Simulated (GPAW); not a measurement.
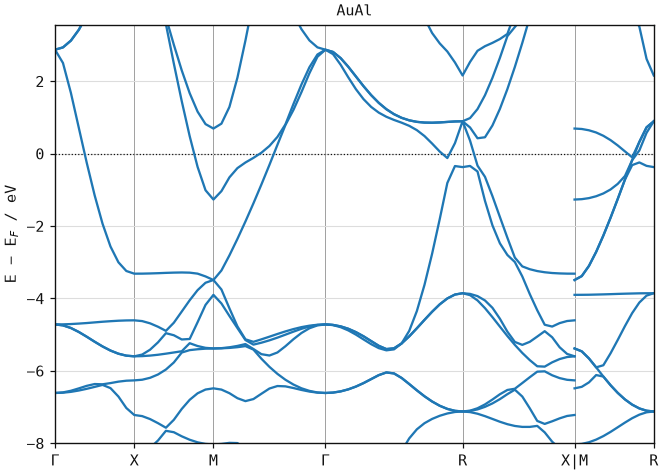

Band structure. Energies are counted from the Fermi level.

Which Bravais lattice do the labels of the path belong to?

A simple cubic lattice: the path Γ–X–M–Γ–R–X|M–R runs through the special points of its Brillouin zone.

System: CsCl-type AuAl, space group Pm-3m (No. 221), 2 atoms in the cell; cubic a = 3.224 Å.

Method: PBEsol, PAW data sets generated in the run's folder for this functional, no spin polarisation, no spin-orbit coupling, 8×8×8 k mesh, 600 eV cutoff, Fermi-Dirac smearing of 0.05 eV (GPAW 26.7.0).

Metal, semiconductor or insulator?

A metal: bands cross the Fermi level along this path.

Spin-orbit coupling is left out, which matters for Au. The cell is at −5 GPa in this functional. The cell comes from a database of computed structures, and whether it is the stable form of this composition wasn't checked. Bands are joined in order of energy, so crossings between the computed points show as kinks or gaps.

Run time: the PBEsol band structure behind this (2 atoms in its input) took 31 s on one thread of Arm Neoverse V1. The host was shared with other jobs, which can slow a run.
